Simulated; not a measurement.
# Zone-centre vibrations of MgS

Niningerite (MgS), cubic, space group Fm3̄m (No. 225); a = 5.203 Å. The modes were computed with PBEsol by linear response (a plane-wave cutoff of 420 eV and 8 × 8 × 8 k-points). Each line is drawn with a width of 8 cm⁻¹, chosen for the plot; the lines are those of transverse modes, and the longitudinal ones of polar modes lie higher.

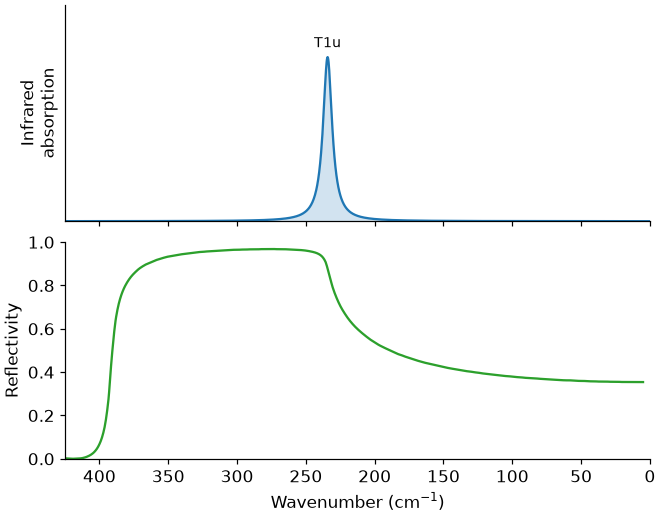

With two atoms in the primitive cell there are 3 optical modes. The two transverse ones lie at 234.2 cm⁻¹; the longitudinal one is lifted by its electric field. The vibrations raise the dielectric constant from 5.53 (electrons alone) to 15.46. By the Lyddane–Sachs–Teller relation the longitudinal partner of the single infrared mode then lies at 392 cm⁻¹. More than 80 % of the light is reflected from about 230 to 380 cm⁻¹: the reststrahlen band. The reflectivity treats each mode as an oscillator whose damping is assumed to be 2 % of its frequency.

Run time: 7.6 s on 4 threads of Arm Neoverse V1, shared host (DFPT phonons, PBEsol, MgS, 2 atoms, k-mesh 8×8×8, cutoff 420 eV).
